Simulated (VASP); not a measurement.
Run report: In, geometry relaxation (part 1 of 2)

In (I4/mmm, 1 atom in the cell), computed with Kohn-Sham DFT of a periodic cell, r2SCAN with rVV10, VASP PAW PBE potentials, recommended, no spin polarisation (VASP 6.6.1).

The structure derives from an entry of the Crystallography Open Database.

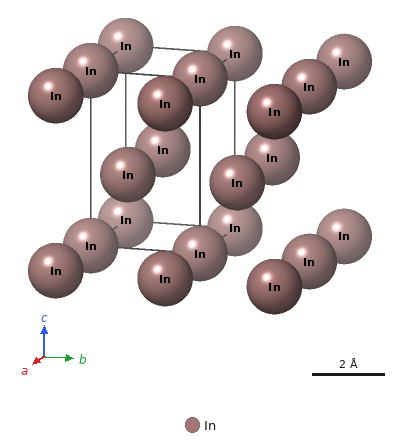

*The structure as given in the input (spheres-only view of the cell 2 times as large as that of the calculation, set on its symmetry axes, repeated 2 × 2 × 1, seen slightly off an axis).*

### INCAR
```
SYSTEM = In
ALGO = Normal ; BPARAM = 11.95
CPARAM = 0.0093 ; EDIFF = 1E-7
EDIFFG = -0.002 ; ENCUT = 520
IBRION = 2 ; ISIF = 3
ISMEAR = 0 ; IVDW_NL = 2
LASPH = .True. ; LCHARG = .False.
LMIXTAU = .True. ; LREAL = .False.
LUSE_VDW = .True. ; LWAVE = .False.
METAGGA = R2SCAN ; NELM = 60
NSW = 80 ; PREC = Accurate
SIGMA = 0.1
```

### KPOINTS
```
k-points
0
Gamma
  18 18 18
  0 0 0
```

### POSCAR
```
In                                      
1.0
   -1.6010488100      1.6010488100      2.5075345701
    1.6010488100     -1.6010488100      2.5075345701
    1.6010488100      1.6010488100     -2.5075345701
  In            
     1
Direct
     0.0000000000000000    0.0000000000000000    0.0000000000000000
```

Run as:
```bash
cat potpaw_PBE.64/In_d/POTCAR > POTCAR
mpirun -np 1 vasp_std > vasp.out
```

### OSZICAR
```
N       E                     dE             d eps       ncg     rms          rms(c)
DAV:   1     0.504985184224E+02    0.50499E+02   -0.66851E+03  9640   0.169E+03
DAV:   2    -0.218987725505E+02   -0.72397E+02   -0.71404E+02  9730   0.295E+02
DAV:   3    -0.246514465888E+02   -0.27527E+01   -0.27431E+01 11274   0.667E+01
DAV:   4    -0.247173053787E+02   -0.65859E-01   -0.65836E-01 12692   0.101E+01
DAV:   5    -0.247199964214E+02   -0.26910E-02   -0.26909E-02 12132   0.163E+00    0.382E+00
DAV:   6    -0.220717991119E+02    0.26482E+01   -0.16231E+00 10744   0.324E+01    0.146E+00
DAV:   7    -0.221981511333E+02   -0.12635E+00   -0.18128E-01  9938   0.922E+00    0.127E+00
DAV:   8    -0.221799647886E+02    0.18186E-01   -0.10503E-01  9862   0.346E+00    0.250E-01
DAV:   9    -0.222205775717E+02   -0.40613E-01   -0.38441E-02  9760   0.207E+00    0.188E-01
DAV:  10    -0.222174001738E+02    0.31774E-02   -0.20945E-03 10684   0.664E-01    0.129E-01
DAV:  11    -0.222206883241E+02   -0.32882E-02   -0.27420E-03  9846   0.784E-01    0.153E-01
DAV:  12    -0.222214097177E+02   -0.72139E-03   -0.70309E-04 10512   0.456E-01    0.202E-02
DAV:  13    -0.222215829778E+02   -0.17326E-03   -0.18384E-04 10160   0.190E-01    0.216E-02
DAV:  14    -0.222215814766E+02    0.15012E-05   -0.96035E-06 11958   0.332E-02    0.369E-02
DAV:  15    -0.222215830448E+02   -0.15682E-05   -0.24761E-06 10096   0.200E-02    0.294E-02
DAV:  16    -0.222215900743E+02   -0.70295E-05   -0.32347E-06  9786   0.249E-02    0.135E-02
DAV:  17    -0.222215909994E+02   -0.92509E-06   -0.36167E-07 10570   0.638E-03    0.102E-02
DAV:  18    -0.222215910026E+02   -0.32303E-08   -0.41590E-08  6284   0.254E-03
   1 F= -.22221591E+02 E0= -.22220872E+02  d E =-.222216E+02
       N       E                     dE             d eps       ncg     rms          rms(c)
DAV:   1    -0.222217279301E+02   -0.13693E-03   -0.35892E-03 11068   0.143E+00    0.797E-02
DAV:   2    -0.222215970979E+02    0.13083E-03   -0.27788E-04 11088   0.408E-01    0.261E-02
DAV:   3    -0.222215843425E+02    0.12755E-04   -0.51925E-05 13292   0.162E-01    0.141E-02
DAV:   4    -0.222215888795E+02   -0.45370E-05   -0.34337E-06  9718   0.257E-02    0.109E-02
DAV:   5    -0.222215851688E+02    0.37106E-05   -0.43041E-06  9964   0.353E-02    0.386E-03
DAV:   6    -0.222215894625E+02   -0.42936E-05   -0.42656E-06 10062   0.359E-02    0.153E-03
DAV:   7    -0.222215895268E+02   -0.64305E-07   -0.63797E-08  6504   0.306E-03
   2 F= -.22221590E+02 E0= -.22220874E+02  d E =0.147584E-05
       N       E                     dE             d eps       ncg     rms          rms(c)
DAV:   1    -0.222216576141E+02   -0.68152E-04   -0.17264E-03 11064   0.998E-01    0.530E-02
DAV:   2    -0.222215971181E+02    0.60496E-04   -0.12972E-04 11076   0.279E-01    0.176E-02
DAV:   3    -0.222215902686E+02    0.68495E-05   -0.24454E-05 13378   0.112E-01    0.105E-02
DAV:   4    -0.222215918790E+02   -0.16104E-05   -0.17323E-06  9670   0.182E-02    0.793E-03
DAV:   5    -0.222215886316E+02    0.32474E-05   -0.21131E-06  9980   0.256E-02    0.258E-03
DAV:   6    -0.222215912452E+02   -0.26136E-05   -0.24429E-06 10036   0.272E-02    0.105E-03
DAV:   7    -0.222215913694E+02   -0.12425E-06   -0.39441E-08  6220   0.247E-03    0.972E-04
DAV:   8    -0.222215913527E+02    0.16725E-07   -0.30601E-08  5074   0.148E-03
   3 F= -.22221591E+02 E0= -.22220874E+02  d E =-.350083E-06
```

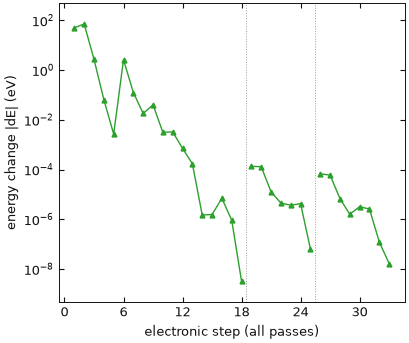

*Convergence of the self-consistent field: energy change |dE| against the electronic step. Each stretch between dotted lines is the SCF of one geometry step of a relaxation.*

The 3 ionic steps take 7 to 18 electronic steps each. The density is held fixed in the first few steps, and dE rises again when its update begins.

### Parts of OUTCAR
```
SYSTEM = In
   BPARAM = 11.95
   EDIFF = 1E-7
   EDIFFG = -0.002
   ENCUT = 520
   IBRION = 2
   ISIF = 3
   ISMEAR = 0
   IVDW_NL = 2
   LASPH = .True.
   LREAL = .False.
   METAGGA = R2SCAN
   NELM = 60
   NSW = 80
   PREC = Accurate

 ion  position               nearest neighbor table
   1  0.000  0.000  0.000-

  LATTYP: Found a body centered tetragonal cell.
 ALAT       =     3.2020976200
 C/A-ratio  =     1.5661824639

  Lattice vectors:

 A1 = (  -1.6010488100,   1.6010488100,   2.5075345701)
 A2 = (   1.6010488100,  -1.6010488100,   2.5075345701)
 A3 = (   1.6010488100,   1.6010488100,  -2.5075345701)

Analysis of symmetry for initial positions (statically):
=====================================================================
 Subroutine PRICEL returns:
 Original cell was already a primitive cell.

 Routine SETGRP: Setting up the symmetry group for a
 body centered tetragonal supercell.

 Subroutine GETGRP returns: Found 16 space group operations
 (whereof 16 operations were pure point group operations)
 out of a pool of 16 trial point group operations.

The static configuration has the point symmetry D_4h.

Analysis of symmetry for dynamics (positions and initial velocities):
=====================================================================
 Subroutine PRICEL returns:
 Original cell was already a primitive cell.

 Routine SETGRP: Setting up the symmetry group for a
 body centered tetragonal supercell.

 Subroutine GETGRP returns: Found 16 space group operations
 (whereof 16 operations were pure point group operations)
 out of a pool of 16 trial point group operations.

The dynamic configuration has the point symmetry D_4h.

 Subroutine INISYM returns: Found 16 space group operations
 (whereof 16 operations are pure point group operations),
 and found     1 'primitive' translations

----------------------------------------------------------------------------------------

                                     Primitive cell

  volume of cell :      25.7108

  direct lattice vectors                    reciprocal lattice vectors
    -1.601048810  1.601048810  2.507534570     0.000000000  0.312295288  0.199399046
     1.601048810 -1.601048810  2.507534570     0.312295288  0.000000000  0.199399046
     1.601048810  1.601048810 -2.507534570     0.312295288  0.312295288  0.000000000

  length of vectors
     3.378526928  3.378526928  3.378526928     0.370524394  0.370524394  0.441652232

  position of ions in fractional coordinates (direct lattice)
     0.000000000  0.000000000  0.000000000

  ion indices of the primitive-cell ions
   primitive index   ion index
                 1           1

----------------------------------------------------------------------------------------

 KPOINTS: k-points

Automatic generation of k-mesh.
 Grid dimensions read from file:
 generate k-points for:   18   18   18

 Generating k-lattice:

  Cartesian coordinates                     Fractional coordinates (reciprocal lattice)
     0.000000000  0.017349738  0.011077725     0.055555556  0.000000000  0.000000000
     0.017349738  0.000000000  0.011077725     0.000000000  0.055555556  0.000000000
     0.017349738  0.017349738  0.000000000     0.000000000  0.000000000  0.055555556

  Length of vectors
     0.020584689  0.020584689  0.024536235

  Shift w.r.t. Gamma in fractional coordinates (k-lattice)
     0.000000000  0.000000000  0.000000000

 Subroutine IBZKPT returns following result:
 ===========================================

 Found    480 irreducible k-points:

 Following reciprocal coordinates:
            Coordinates               Weight
  0.000000  0.000000  0.000000      1.000000
  0.055556  0.000000 -0.000000      8.000000
  0.111111  0.000000 -0.000000      8.000000
  0.166667  0.000000 -0.000000      8.000000
  0.222222  0.000000 -0.000000      8.000000
  0.277778  0.000000 -0.000000      8.000000
  0.333333  0.000000 -0.000000      8.000000
  0.388889  0.000000 -0.000000      8.000000
  0.444444  0.000000 -0.000000      8.000000
  0.500000  0.000000 -0.000000      4.000000
  0.055556  0.055556 -0.000000      8.000000
  0.111111  0.055556 -0.000000     16.000000
  0.166667  0.055556 -0.000000     16.000000
  0.222222  0.055556 -0.000000     16.000000
  0.277778  0.055556  0.000000     16.000000
  0.333333  0.055556 -0.000000     16.000000
  0.388889  0.055556 -0.000000     16.000000
  0.444444  0.055556 -0.000000     16.000000
  0.500000  0.055556 -0.000000     16.000000
 -0.444444  0.055556  0.000000     16.000000
 -0.388889  0.055556  0.000000     16.000000
 -0.333333  0.055556  0.000000     16.000000
 -0.277778  0.055556  0.000000     16.000000
 -0.222222  0.055556  0.000000     16.000000
 [... further k-points ...]
   k-points           NKPTS =    480   k-points in BZ     NKDIM =    480   number of bands    NBANDS=     10
   number of dos      NEDOS =    301   number of ions     NIONS =      1
   total plane-waves  NPLWV =  21952
   dimension x,y,z NGX =    28 NGY =   28 NGZ =   28
   dimension x,y,z NGXF=    56 NGYF=   56 NGZF=   56
   ions per type =               1
   NGX,Y,Z   is equivalent  to a cutoff of  13.78, 13.78, 13.78 a.u.
   NGXF,Y,Z  is equivalent  to a cutoff of  27.56, 27.56, 27.56 a.u.
 SYSTEM =  In
   PREC   = accura    normal or accurate (medium, high low for compatibility)
   ISTART =      0    job   : 0-new  1-cont  2-samecut
   ICHARG =      2    charge: 1-file 2-atom 10-const
   ISPIN  =      1    spin polarized calculation?
   LNONCOLLINEAR =      F non collinear calculations
   LSORBIT =      F    spin-orbit coupling
   LASPH  =      T    aspherical Exc in radial PAW
   ENCUT  =  520.0 eV  38.22 Ry    6.18 a.u.   6.28  6.28  6.28*2*pi/ulx,y,z
   NELM   =     60;   NELMIN=  2; NELMDL= -5     # of ELM steps
   EDIFF  = 0.1E-06   stopping-criterion for ELM
   LREAL  =      F    real-space projection
   EDIFFG = -.2E-02   stopping-criterion for IOM
   NSW    =     80    number of steps for IOM
   IBRION =      2    ionic relax: 0-MD 1-quasi-New 2-CG
   NFREE  =      1    steps in history (QN), initial steepest desc. (CG)
   ISIF   =      3    stress and relaxation
   ISYM   =      2    0-nonsym 1-usesym 2-fastsym
   POTIM  = 0.5000    time-step for ionic-motion
   TEBEG  =    0.0;   TEEND  =   0.0 temperature during run
   PSTRESS=    0.0 pullay stress
   NELECT =      13.0000    total number of electrons
   NUPDOWN=      -1.0000    fix difference up-down
   EMIN   =  10.00;   EMAX   =-10.00  energy-range for DOS
   EFERMI =   0.00;   METHOD = LEGACY
   ISMEAR =     0;   SIGMA  =   0.10  broadening in eV -4-tet -1-fermi 0-gaus
   EFERMI_NEDOS =   21; number of points for ismear=-14 and -15
   IALGO  =     38    algorithm
   IMIX   =      4    mixing-type and parameters
     AMIX     =   0.40;   BMIX     =  1.00
     AMIX_MAG =   1.60;   BMIX_MAG =  1.00
  volume/ion in A,a.u.               =      25.71       173.51
  Fermi-wavevector in a.u.,A,eV,Ry     =   1.304219  2.464617 23.143343  1.700988
  Thomas-Fermi vector in A             =   2.435169
   LORBIT       =      0    0 simple, 1 ext, 2 COOP (PROOUT), +10 PAW based schemes
   METAGGA = R2SCAN    functional components
   LHFCALC =     F    Hartree Fock is set to
   AEXX    =    0.0000 exact exchange contribution
   IVDW_NL    =     2    kernel type
   BPARAM     =11.9500
   IVDW    =     0    specifies the selected vdW correction
   LEPSILON=     F    determine dielectric tensor
   LRPA    =     F    only Hartree local field effects (RPA)
 conjugate gradient relaxation of ions
 non-spin polarized calculation
 Gauss-broadening in eV      SIGMA  =   0.10
  energy-cutoff  :      520.00
  volume of cell :       25.71
 maximum number of plane-waves:       707
 NGX is ok and might be reduce to    28
   NGX = 13   NGY = 13   NGZ = 13
```

The VASP run behind this needed 12 min of wall time on one MPI rank of Intel Xeon 6975P-C (Granite Rapids). The host was shared with other jobs.
